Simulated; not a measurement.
# BP (F-43m): V_P, q = −1

Wanted: the geometry of V_P at charge −1 in BP (F-43m), and the states that it brings. We take a cell of 54 host atoms with 1 P taken out.

Program: an electronic-structure code. Level of theory: plane-wave PAW DFT, r2SCAN; relaxation and single points of a defect supercell at fixed charge in a uniform background. Results are calculated unless marked as measured.

### Step 1. Starting point

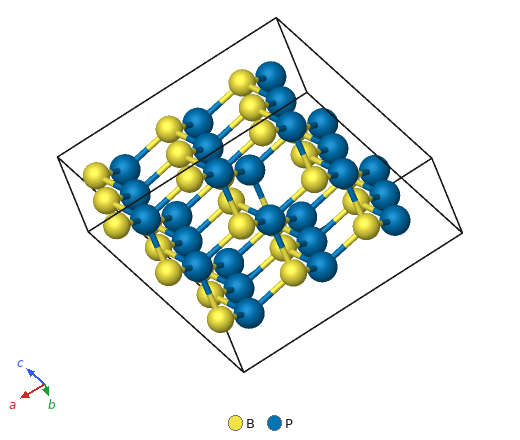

Start, viewed from a free direction; boron yellow, phosphorus blue.

The cell holds 53 atoms: 27 B and 26 P. Cell: a = 9.479 Å, b = 9.479 Å, c = 9.479 Å, α = 60.0°, β = 60.0°, γ = 60.0°. It derives from BP (space group F-43m). Nearest the centre at fractional (0.250, 0.583, 0.583): B34 at 1.93 Å, B28 at 1.93 Å, B16 at 1.93 Å, B32 at 1.93 Å, P15 at 3.16 Å, P25 at 3.16 Å, P21 at 3.16 Å, P6 at 3.16 Å. The cell carries charge −1.

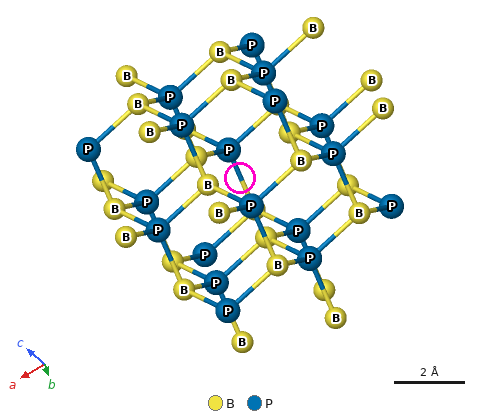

The atoms within 5 Å of the centre. A ring marks the centre wherever it is empty.

The host's dielectric constants go in as inputs: 9.31 for the electrons alone, 9.42 with the ions, computed on the host (DFPT, PBEsol, on the r2SCAN cell), and a cell off the functional's own equilibrium shifts the ionic part.

The relaxed host is scaled by −1.5 % along all axes; the dielectric constants are those of the unstrained host.

The cell's shortest repeat is 9.5 Å.

The run is spin-polarised, with the moment locked to 2 μB.

### Step 2. Geometry, r2SCAN

Each atom starts 0.05 Å or so off its site in a random direction: a symmetric start keeps its symmetry, and would miss off-centre moves and Jahn–Teller distortions. Forces are taken on a 2×2×2 shifted mesh. The cell holds 1 electron more than the neutral one, with a uniform background that keeps it neutral on the whole. The moment is locked at 2 μB to get this spin state; other moments, where tried, are runs of their own.

qm1_M2.relax/input.yaml

```yaml
crystal:
  lattice:
    - [0.0, 6.70248788, 6.70248788]
    - [6.70248788, 0.0, 6.70248788]
    - [6.70248788, 6.70248788, 0.0]
  atoms:
    - { symbol: B, position: [0.0, 0.0, 0.0] }
    - { symbol: P, position: [0.25, 0.25, 0.25] }
    - { symbol: B, position: [0.0, 0.0, 0.33333333] }
    - { symbol: P, position: [0.25, 0.25, 0.58333333] }
    - { symbol: B, position: [0.0, 0.0, 0.66666667] }
    - { symbol: P, position: [0.25, 0.25, 0.91666667] }
    - { symbol: B, position: [0.0, 0.33333333, 0.0] }
    - { symbol: P, position: [0.25, 0.58333333, 0.25] }
    - { symbol: B, position: [0.0, 0.33333333, 0.33333333] }
    - { symbol: B, position: [0.0, 0.33333333, 0.66666667] }
    - { symbol: P, position: [0.25, 0.58333333, 0.91666667] }
    - { symbol: B, position: [0.0, 0.66666667, 0.0] }
    - { symbol: P, position: [0.25, 0.91666667, 0.25] }
    - { symbol: B, position: [0.0, 0.66666667, 0.33333333] }
    - { symbol: P, position: [0.25, 0.91666667, 0.58333333] }
    - { symbol: B, position: [0.0, 0.66666667, 0.66666667] }
    - { symbol: P, position: [0.25, 0.91666667, 0.91666667] }
    - { symbol: B, position: [0.33333333, 0.0, 0.0] }
    - { symbol: P, position: [0.58333333, 0.25, 0.25] }
    - { symbol: B, position: [0.33333333, 0.0, 0.33333333] }
    - { symbol: P, position: [0.58333333, 0.25, 0.58333333] }
    - { symbol: B, position: [0.33333333, 0.0, 0.66666667] }
    - { symbol: P, position: [0.58333333, 0.25, 0.91666667] }
    - { symbol: B, position: [0.33333333, 0.33333333, 0.0] }
    - { symbol: P, position: [0.58333333, 0.58333333, 0.25] }
    - { symbol: B, position: [0.33333333, 0.33333333, 0.33333333] }
    - { symbol: P, position: [0.58333333, 0.58333333, 0.58333333] }
    - { symbol: B, position: [0.33333333, 0.33333333, 0.66666667] }
    - { symbol: P, position: [0.58333333, 0.58333333, 0.91666667] }
    - { symbol: B, position: [0.33333333, 0.66666667, 0.0] }
    - { symbol: P, position: [0.58333333, 0.91666667, 0.25] }
    - { symbol: B, position: [0.33333333, 0.66666667, 0.33333333] }
    - { symbol: P, position: [0.58333333, 0.91666667, 0.58333333] }
    - { symbol: B, position: [0.33333333, 0.66666667, 0.66666667] }
    - { symbol: P, position: [0.58333333, 0.91666667, 0.91666667] }
    - { symbol: B, position: [0.66666667, 0.0, 0.0] }
    - { symbol: P, position: [0.91666667, 0.25, 0.25] }
    - { symbol: B, position: [0.66666667, 0.0, 0.33333333] }
    - { symbol: P, position: [0.91666667, 0.25, 0.58333333] }
    - { symbol: B, position: [0.66666667, 0.0, 0.66666667] }
    - { symbol: P, position: [0.91666667, 0.25, 0.91666667] }
    - { symbol: B, position: [0.66666667, 0.33333333, 0.0] }
    - { symbol: P, position: [0.91666667, 0.58333333, 0.25] }
    - { symbol: B, position: [0.66666667, 0.33333333, 0.33333333] }
    - { symbol: P, position: [0.91666667, 0.58333333, 0.58333333] }
    - { symbol: B, position: [0.66666667, 0.33333333, 0.66666667] }
    - { symbol: P, position: [0.91666667, 0.58333333, 0.91666667] }
    - { symbol: B, position: [0.66666667, 0.66666667, 0.0] }
    - { symbol: P, position: [0.91666667, 0.91666667, 0.25] }
    - { symbol: B, position: [0.66666667, 0.66666667, 0.33333333] }
    - { symbol: P, position: [0.91666667, 0.91666667, 0.58333333] }
    - { symbol: B, position: [0.66666667, 0.66666667, 0.66666667] }
    - { symbol: P, position: [0.91666667, 0.91666667, 0.91666667] }
  host:
    repeats: [3, 3, 3]
    atoms:
      - { symbol: B, position: [0.0, 0.0, 0.0] }
      - { symbol: P, position: [0.75, 0.75, 0.75] }
total_charge: -1
basis:
  ecutwfc: 500
  xc_grid: 2
hamiltonian:
  xc: r2scan
  pseudopotentials: { kind: paw, paw: { folder: soft_1 } }
kpoints:
  mp_grid: { grid: [2, 2, 2], shift: [0.5, 0.5, 0.5] }
magnetization:
  spin_polarized: true
  initial_magnetization: 2
  spin_locking: { lock_magnetization: hard }
scf:
  occupations: { method: fixed }
  max_iter: 60
output:
  forces: true
  charged_corrections:
    epsilon: 9.31
    static_epsilon: 9.42
    defect_position: [0.25, 0.583333, 0.583333]
relax:
  f_tol: 0.02
  max_steps: 80
  random_displacement: { amplitude: 0.05, seed: 746 }
checkpoint:
  write: "../qm1_M2.relax.run"
  compress: false
  write_wavefunctions: true
  write_every: 100000
```

The run is started by

```sh
$ dft run input.yaml --threads 4 --pin off --max-ram 7536MiB --backend cpu --events-out ev --progress --plain --runs-dir out
```

Numbers of over 12 decimals in the logs are rounded to 6 here.

Output:

```text
[... repeated set-up lines and file paths are left out, and long positions are rounded to six places ...]
Warning: This run holds its total moment fixed (magnetization.spin_locking.lock_magnetization: hard) and mixes its density by anderson or broyden (scf.mixing.algorithm, typed or taken by auto). [...]
Engine: dft, aarch64-unknown-linux-gnu
Pseudopotentials: kind: paw
Pseudopotential: B, paw, valence charge 3, recommended cutoff 500 eV (meta_gga), soft_1/B.paw
Pseudopotential: P, paw, valence charge 5, recommended cutoff 500 eV (meta_gga), soft_1/P.paw
Functional definition: r2SCAN
  parameter k0 = 0.174
  parameter k1 = 0.065
  parameter a1 = 4.9479
  exchange = r2scan_x(k0 = k0, k1 = k1, a1 = a1)
  correlation = r2scan_c
Crystal: 53 atoms, lattice volume = 602.196 Å³
Basis set: ecut = 500 eV, 15353 PW (Γ), exchange–correlation on 144×144×144 points (8 copies of the dense FFT grid, shifted against one another)
Bands: 160, of which v1, the nominal top of the filled ones, is band 106 counted from 1 (105 counted from 0)
Symmetry: 1 space group operations
k-points: 4 of 8 (time reversal used)
Non-local potential: B, projectors of the file, l = 0: 2, l = 1: 2, l = 2: 1
Non-local potential: P, projectors of the file, l = 0: 2, l = 1: 2, l = 2: 1
PAW form: soft (Blöchl's): semilocal exchange-correlation on the pseudo side does not see the compensation charge
PAW frozen core: B, regenerated for the run's functional (the file was generated under x = pbe(κ = 0.804, μ = 0.219515), c = pbe(β = 0.066725))
PAW frozen core: P, regenerated for the run's functional (the file was generated under x = pbe(κ = 0.804, μ = 0.219515), c = pbe(β = 0.066725))
PAW one-centre angular grid: B, 302 points (default); XC on 223 of its mesh's 2233 points in the sphere
PAW one-centre angular grid: P, 302 points (default); XC on 160 Gauss nodes
Initial density: superposition of atomic densities (chi_scale 0.1, normalization cell)
Starting moments: Σ|m| = 2 μB on 53 of 53 sites
Initial wavefunctions: pseudopotential atomic-orbital guess
Functional: x = r2scan, c = r2scan; τ floored in thin density (d = 2e-4 eV/Å³)
SCF iter   1: F=—  HF=-23982.207103 eV  |F-HF|=—  |Δ(HF+E_count)|=         —  Δρ=4.51e-2 (↑4.51e-2 ↓4.49e-2)  dr2=5.08e1  dr2_τ=1.56e0  dr2_m=1.53e-1  M=2.000 μB ∫|m|=2.004 μB  β_m=1.20  ethr=3.10e-3  ⟨swp⟩=5.0  Hψ=4590  notcnv=0  defer=404
preconditioner: auto → Resta (q_TF=auto, 2.293 Å⁻¹)  ε∞=4.5  [insulator: Δε(μ)=0.016 eV  Ē_g=11.826 eV  n_scr=112 (ndim 8)  ℏωp=22.0 eV  f_vac=0.000  ε∞_Penn≈4.5]
spin=Collinear: Resta preconditioning applied to the charge; magnetization (m = ρ↑ − ρ↓) channel mixes plain (no charge-response kernel on spin).
SCF iter   2: F=—  HF=-23976.110250 eV  |F-HF|=—  |Δ(HF+E_count)|=    6.10e0  Δρ=3.10e-2 (↑3.10e-2 ↓3.10e-2)  dr2=2.32e1  dr2_τ=5.12e-2  dr2_m=7.77e-3  M=2.000 μB ∫|m|=2.161 μB  β_m=1.20  ethr=3.10e-3  ⟨swp⟩=2.5  Hψ=2193  notcnv=0  defer=407  κ⁻¹=1.0e0(r=1)
SCF iter   3: F=—  HF=-23972.389290 eV  |F-HF|=—  |Δ(HF+E_count)|=    3.72e0  Δρ=1.08e-2 (↑1.08e-2 ↓1.08e-2)  dr2=2.54e0  dr2_τ=1.10e-2  dr2_m=8.85e-3  M=2.000 μB ∫|m|=2.262 μB  β_m=1.20  ethr=3.10e-3  ⟨swp⟩=2.5  Hψ=2138  notcnv=0  defer=409  κ⁻¹=6.8e-2(r=2)
SCF iter   4: F=—  HF=-23972.349498 eV  |F-HF|=—  |Δ(HF+E_count)|=   3.98e-2  Δρ=5.25e-3 (↑5.25e-3 ↓5.18e-3)  dr2=6.69e-1  dr2_τ=2.13e-3  dr2_m=1.01e-3  M=2.000 μB ∫|m|=2.211 μB  β_m=1.20  ethr=1.20e-3  ⟨swp⟩=3.0  Hψ=1795  notcnv=0  defer=411  κ⁻¹=6.8e-3(r=3)
SCF iter   5: F=—  HF=-23972.310379 eV  |F-HF|=—  |Δ(HF+E_count)|=   3.91e-2  Δρ=1.23e-3 (↑1.19e-3 ↓1.23e-3)  dr2=2.57e-2  dr2_τ=4.77e-4  dr2_m=2.64e-3  M=2.000 μB ∫|m|=2.196 μB  β_m=1.20  ethr=3.16e-4  ⟨swp⟩=3.1  Hψ=1902  notcnv=0  defer=415  κ⁻¹=6.2e-4(r=4)
SCF iter   6: F=—  HF=-23972.328013 eV  |F-HF|=—  |Δ(HF+E_count)|=   1.76e-2  Δρ=7.78e-4 (↑7.78e-4 ↓7.34e-4)  dr2=9.75e-3  dr2_τ=1.98e-4  dr2_m=1.32e-4  M=2.000 μB ∫|m|=2.217 μB  β_m=1.20  ethr=1.21e-5  ⟨swp⟩=3.8  Hψ=1790  notcnv=0  defer=416  κ⁻¹=1.6e-4(r=5)
SCF iter   7: F=—  HF=-23972.330729 eV  |F-HF|=—  |Δ(HF+E_count)|=   2.72e-3  Δρ=3.93e-4 (↑3.81e-4 ↓3.93e-4)  dr2=2.03e-3  dr2_τ=5.45e-5  dr2_m=4.12e-5  M=2.000 μB ∫|m|=2.218 μB  β_m=1.20  ethr=4.60e-6  ⟨swp⟩=2.6  Hψ=1646  notcnv=0  defer=416  κ⁻¹=6.2e-5(r=6)
SCF iter   8: F=—  HF=-23972.332124 eV  |F-HF|=—  |Δ(HF+E_count)|=   1.39e-3  Δρ=1.89e-4 (↑1.89e-4 ↓1.80e-4)  dr2=4.58e-4  dr2_τ=9.20e-6  dr2_m=6.80e-6  M=2.000 μB ∫|m|=2.215 μB  β_m=1.20  ethr=9.56e-7  ⟨swp⟩=3.0  Hψ=1607  notcnv=0  defer=416  κ⁻¹=7.3e-6(r=7)
SCF iter   9: F=—  HF=-23972.332433 eV  |F-HF|=—  |Δ(HF+E_count)|=   3.09e-4  Δρ=9.31e-5 (↑9.31e-5 ↓6.85e-5)  dr2=1.27e-4  dr2_τ=8.98e-7  dr2_m=6.26e-6  M=2.000 μB ∫|m|=2.215 μB  β_m=1.20  ethr=2.16e-7  ⟨swp⟩=2.5  Hψ=1689  notcnv=0  defer=416  κ⁻¹=1.5e-6(r=8)
SCF iter  10: F=—  HF=-23972.332519 eV  |F-HF|=—  |Δ(HF+E_count)|=   8.60e-5  Δρ=7.41e-5 (↑7.41e-5 ↓2.66e-5)  dr2=7.30e-5  dr2_τ=4.35e-7  dr2_m=6.30e-6  M=2.000 μB ∫|m|=2.216 μB  β_m=1.20  ethr=6.00e-8  ⟨swp⟩=3.0  Hψ=1723  notcnv=0  defer=416  κ⁻¹=4.3e-7(r=8)
SCF iter  11: F=—  HF=-23972.332599 eV  |F-HF|=—  |Δ(HF+E_count)|=   8.01e-5  Δρ=7.83e-5 (↑7.83e-5 ↓2.54e-5)  dr2=6.55e-5  dr2_τ=4.68e-7  dr2_m=7.96e-6  M=2.000 μB ∫|m|=2.217 μB  β_m=1.20  ethr=3.44e-8  ⟨swp⟩=3.5  Hψ=1892  notcnv=0  defer=416  κ⁻¹=1.3e-6(r=8)
SCF iter  12: F=—  HF=-23972.332602 eV  |F-HF|=—  |Δ(HF+E_count)|=   3.18e-6  Δρ=7.86e-5 (↑7.86e-5 ↓2.54e-5)  dr2=6.56e-5  dr2_τ=4.74e-7  dr2_m=8.01e-6  M=2.000 μB ∫|m|=2.217 μB  β_m=1.20  ethr=3.09e-8  ⟨swp⟩=1.1  Hψ=961  notcnv=0  defer=416  κ⁻¹=5.3e-9(r=8)
SCF iter  13: F=—  HF=-23972.332659 eV  |F-HF|=—  |Δ(HF+E_count)|=   5.67e-5  Δρ=8.75e-5 (↑8.75e-5 ↓2.64e-5)  dr2=8.56e-5  dr2_τ=5.34e-7  dr2_m=1.00e-5  M=2.000 μB ∫|m|=2.218 μB  β_m=1.20  ethr=3.09e-8  ⟨swp⟩=3.1  Hψ=1691  notcnv=0  defer=416  κ⁻¹=1.1e-1(r=7)
SCF iter  14: F=—  HF=-23972.333274 eV  |F-HF|=—  |Δ(HF+E_count)|=   6.15e-4  Δρ=1.50e-4 (↑1.50e-4 ↓6.65e-5)  dr2=3.07e-4  dr2_τ=2.43e-6  dr2_m=3.36e-5  M=2.000 μB ∫|m|=2.226 μB  β_m=1.20  ethr=3.09e-8  ⟨swp⟩=5.6  Hψ=2920  notcnv=0  defer=416  κ⁻¹=9.4e-2(r=7)
SCF iter  15: F=—  HF=-23972.334300 eV  |F-HF|=—  |Δ(HF+E_count)|=   1.03e-3  Δρ=2.37e-4 (↑2.37e-4 ↓1.04e-4)  dr2=1.15e-3  dr2_τ=5.36e-6  dr2_m=6.32e-5  M=2.000 μB ∫|m|=2.244 μB  β_m=1.20  ethr=3.09e-8  ⟨swp⟩=5.8  Hψ=2981  notcnv=0  defer=416  κ⁻¹=1.5e-4(r=7)
SCF iter  16: F=—  HF=-23972.334400 eV  |F-HF|=—  |Δ(HF+E_count)|=   1.00e-4  Δρ=4.67e-4 (↑4.67e-4 ↓2.52e-4)  dr2=4.74e-3  dr2_τ=2.89e-5  dr2_m=2.83e-4  M=2.000 μB ∫|m|=2.328 μB  β_m=1.20  ethr=3.09e-8  ⟨swp⟩=6.6  Hψ=3623  notcnv=0  defer=416
[...]
relax step   5: F+E_penalty+E_count = -23974.42003692 eV  Δ(F+E_penalty+E_count) = -1.084e-2 eV  max|allowed force component| = 2.064e-2 eV/Å  Δτ_max = 0.0305 Å  (7 SCF iters, dr2 threshold 5.09e-6 eV, accepted)
relax step   6: F+E_penalty+E_count = -23974.42022493 eV  Δ(F+E_penalty+E_count) = -1.880e-4 eV  max|allowed force component| = 7.807e-3 eV/Å  Δτ_max = 0.0028 Å  (7 SCF iters, accepted)
SCF iter   1: F=—  HF=-23974.420444 eV  |F-HF|=—  |Δ(HF+E_count)|=         —  Δρ=2.94e-5 (↑2.94e-5 ↓2.53e-5)  dr2=1.60e-5  dr2_τ=1.83e-6  dr2_m=4.48e-7  M=2.000 μB ∫|m|=2.830 μB  β_m=1.20  ethr=8.01e-8  ⟨swp⟩=4.9  Hψ=2556  notcnv=0  defer=416
SCF iter   2: F=—  HF=-23974.420247 eV  |F-HF|=—  |Δ(HF+E_count)|=   1.97e-4  Δρ=1.88e-5 (↑1.82e-5 ↓1.88e-5)  dr2=7.64e-6  dr2_τ=1.23e-8  dr2_m=2.04e-8  M=2.000 μB ∫|m|=2.830 μB  β_m=1.20  ethr=7.57e-9  ⟨swp⟩=2.1  Hψ=1927  notcnv=0  defer=414  κ⁻¹=1.0e0(r=1)
SCF iter   3: F=—  HF=-23974.420246 eV  |F-HF|=—  |Δ(HF+E_count)|=   1.04e-6  Δρ=8.86e-6 (↑8.82e-6 ↓8.86e-6)  dr2=1.50e-6  dr2_τ=4.04e-9  dr2_m=1.21e-8  M=2.000 μB ∫|m|=2.830 μB  β_m=1.20  ethr=3.61e-9  ⟨swp⟩=2.6  Hψ=1562  notcnv=0  defer=414  κ⁻¹=2.0e-1(r=2)
SCF iter   4: F=—  HF=-23974.420246 eV  |F-HF|=—  |Δ(HF+E_count)|=   3.85e-8  Δρ=2.76e-6 (↑2.75e-6 ↓2.76e-6)  dr2=1.54e-7  dr2_τ=6.49e-10  dr2_m=2.19e-9  M=2.000 μB ∫|m|=2.830 μB  β_m=1.20  ethr=7.09e-10  ⟨swp⟩=2.5  Hψ=1574  notcnv=0  defer=414  κ⁻¹=1.9e-2(r=3)
SCF iter   5: F=-23974.420246 eV  HF=-23974.420246 eV  |F-HF|=2.25e-9  |Δ(HF+E_count)|=   2.60e-8  Δρ=1.40e-6 (↑1.40e-6 ↓1.35e-6)  dr2=4.26e-8  dr2_τ=1.36e-10  dr2_m=2.77e-10  M=2.000 μB ∫|m|=2.831 μB  ethr=4.72e-11  ⟨swp⟩=5.0  Hψ=3384  notcnv=0
SCF 7 converged in 5 iterations: F = -23974.420246 eV  dr2 = 4.26e-8
relax step   7: F+E_penalty+E_count = -23974.42024607 eV  Δ(F+E_penalty+E_count) = -2.114e-5 eV  max|allowed force component| = 1.412e-3 eV/Å  Δτ_max = 0.0020 Å  (5 SCF iters, accepted)
NSCF: frozen V_eff on 4 k-points
the band table was solved once a step of the walk had ended and its energy, with any forces and stress, was formed, with the checks that follow a solve (7891 applications of the Hamiltonian). They found nothing against the state; [...]
iter 1 solved again at ethr=2.01e-11 eV; its pass at ethr=3.10e-3 eV (dr2=4.27e-8 eV) is discarded
SCF iter   1: F=—  HF=-23974.420246 eV  |F-HF|=—  |Δ(HF+E_count)|=         —  Δρ=1.40e-6 (↑1.40e-6 ↓1.35e-6)  dr2=4.27e-8  dr2_τ=1.36e-10  dr2_m=2.79e-10  M=2.000 μB ∫|m|=2.831 μB  β_m=1.20  ethr=2.01e-11  ⟨swp⟩=1.0  Hψ=3552  notcnv=0
SCF iter   2: F=-23974.420246 eV  HF=-23974.420246 eV  |F-HF|=3.90e-9  |Δ(HF+E_count)|=   6.02e-9  Δρ=1.04e-6 (↑1.04e-6 ↓1.02e-6)  dr2=2.26e-8  dr2_τ=4.81e-11  dr2_m=3.26e-11  M=2.000 μB ∫|m|=2.831 μB  ethr=2.01e-11  ⟨swp⟩=3.1  Hψ=2202  notcnv=0
SCF 8 converged in 2 iterations: F = -23974.420246 eV  dr2 = 2.26e-8
NSCF: frozen V_eff on 4 k-points
the band table was solved once a step of the walk had ended and its energy, with any forces and stress, was formed, with the checks that follow a solve (4814 applications of the Hamiltonian). They found nothing against the state; [...]
SCF converged after 2 iterations
Stability not checked: this state was not tested for a lower state beside it, because the mixer in use, unlike msr1, does not test its closes by its own steps (another_mixer; see scf.mixing.algorithm and scf.lower_state_search)
Magnetization: 2.0000 μB (107.0000 up, 105.0000 down)
Absolute magnetization: 2.8395 μB (∫|ρ↑−ρ↓|, with the PAW one-centre terms)
Spin contamination: 0.1948 ħ² per cell (⟨S²⟩ above its minimum at these occupations)
Per-site moments (μB) at R_I (Å): [(0.00223596, 0.798897), (-0.00190076, 0.798646), (0.00344208, 0.796620), [... 50 left out ...]
Free energy (F): -23974.420246 eV
Harris-Foulkes:  -23974.420246 eV  (|F-HF|=3.90e-9)
Internal energy: -23974.420246 eV  (E = F + TS)
E sigma→0 (E₀):  -23974.420246 eV
Fermi energy:    10.651141 (↑ 10.712380, ↓ 9.147521) eV
--- Per-component energies (eV) ---
  E_band       = 532.545572
  E_kinetic    = 3257.442854
  E_local      = -1724.710892  (includes V_loc(G=0)·N_el)
  E_nonlocal   = 1026.747524
  E_hartree    = 513.248108
  E_xc         = -2698.444556
  E_vxc        = -2914.068987  (∫ρ·V_xc dr)
  E_paw        = -16869.533849  (= ΣΔE_a)
  E_vpaw       = -271.652928  (= ΣTr[D̂ρ^β])
  E_aug_tail   = 0.000008  (compensation charges beyond the density's cutoff)
  E_vtau       = 132.292396  (kinetic-family band-sum trace: ∫τ·v_τ [+ j·A + Jᵃ·Aᵃ] dr)
  E_ewald      = -7476.309605
  E_core_change = -2.859838  (= ΣΔE_core)
  E_smearing   = -0.000000  (= −TS)
  E_closure    = 0.000000  (closes the sum)
  E_deformation_potential = -16.596103  (in the stress; not in F)
  Σ components = -23974.420246   (vs F -23974.420246, Δ=0.00e0)
--- Forces (eV/Å), atoms counted from 1 ---
  atom   1  B      0.00002839    -0.00005792     0.00001922
  atom   2  P     -0.00005193     0.00014419     0.00025610
  [... 3 atoms left out ...]
  atom   6  P      0.00024954    -0.00015478    -0.00000117
  [... 4 atoms left out ...]
  atom  11  P      0.00016812    -0.00000976    -0.00021991
  [... 1 atom left out ...]
  atom  13  P     -0.00006753    -0.00016731     0.00003195
  [... 1 atom left out ...]
  atom  15  P      0.00011767    -0.00021658    -0.00003448
  atom  16  B     -0.00137594     0.00069762     0.00151017
  [... 10 atoms left out ...]
  atom  27  P     -0.00028645    -0.00061589    -0.00051118
  atom  28  B     -0.00035861     0.00055166     0.00078633
  [... 3 atoms left out ...]
  atom  32  B      0.00071026     0.00035974    -0.00048255
  [... 1 atom left out ...]
  atom  34  B     -0.00071677     0.00027313     0.00016427
  [... 16 atoms left out ...]
  atom  51  P      0.00034572    -0.00035954    -0.00017362
  [... 2 atoms left out ...]
  max |Σ_I F_I| component: 4.33e-3 eV/Å
--- Charged-cell corrections in eV (Makov–Payne, q = -1.000 e, ε = 9.420) ---
  F (periodic)     = -23974.420246  (uncorrected; the corrections below are reported, never added to it)
  E_corr1          = +0.261415  (monopole, q²α_M/2εL)
  F Makov-Payne    = -23974.158831  (F + E_corr1; no measured alignment; for a localised charge, not one spread in a band: unchecked)
  no potential alignment in this run, which stands beside a crystal: run the host's input off dft write-host-input, and read the two finished runs by dft place-levels (neither reads a slab, a wire or a sheet, whose cell leaves a vacuum)
--- Band table (eV; the first three rows and the last of 8) ---
  k-point 0 ↑: bands = ["-7.0583", "-5.9973", "-5.3517", "-5.3440", [... 152 left out ...] "16.1560", "16.1743", "16.3425", "16.4217"]
  k-point 1 ↑: bands = ["-6.7136", "-6.3424", "-5.9915", "-5.6754", [... 152 left out ...] "16.0101", "16.0228", "16.2085", "16.2848"]
  [... further k-points left out ...]
--- Relaxed structure (7 steps of the walk, 7 accepted, 0 SCFs on fresh bases) ---
  F+E_penalty+E_count = -23974.42024607 eV   max|allowed force component| = 1.412e-3 eV/Å
  atoms:
    - { symbol: B, position: [-0.000440, 0.000390, 0.000179] }
    - { symbol: P, position: [0.249022, 0.250603, 0.250388] }
    [... 3 atoms left out ...]
    - { symbol: P, position: [0.249394, 0.252147, 0.914703] }
    [... 4 atoms left out ...]
    - { symbol: P, position: [0.249501, 0.584290, 0.914498] }
    [... 1 atom left out ...]
    - { symbol: P, position: [0.249398, 0.914919, 0.251929] }
    [... 1 atom left out ...]
    - { symbol: P, position: [0.249501, 0.914717, 0.584073] }
    - { symbol: B, position: [-0.000915, 0.667224, 0.667027] }
    [... 10 atoms left out ...]
    - { symbol: P, position: [0.578551, 0.584058, 0.583842] }
    - { symbol: B, position: [0.334375, 0.321900, 0.672149] }
    [... 3 atoms left out ...]
    - { symbol: B, position: [0.334406, 0.672370, 0.321647] }
    [... 1 atom left out ...]
    - { symbol: B, position: [0.334254, 0.672203, 0.671983] }
    [... 16 atoms left out ...]
    - { symbol: P, position: [0.921389, 0.913341, 0.582725] }
    [... 2 atoms left out ...]
```

It took 7 min on 4 threads of Arm Neoverse V2, shared host; peak memory 3.3 GiB.

(Continued in part 2 of 2.)

[Logs are printed without paths, hosts, clocks, repeated set-up lines and the standing remarks that a program may print on its own settings, such as how far it seeks lower states.]

[Hosts, paths, dates, database ids (printed as entryN), source tags and the programs' standing remarks are cut or masked in the printed files.]

[A defect's name tells the site on which it was built; relaxed atoms can leave that site.]

[For some hosts the program warned that the k-mesh of the response run may be too coarse for force constants and the static dielectric constant; such warnings are not shown here.]
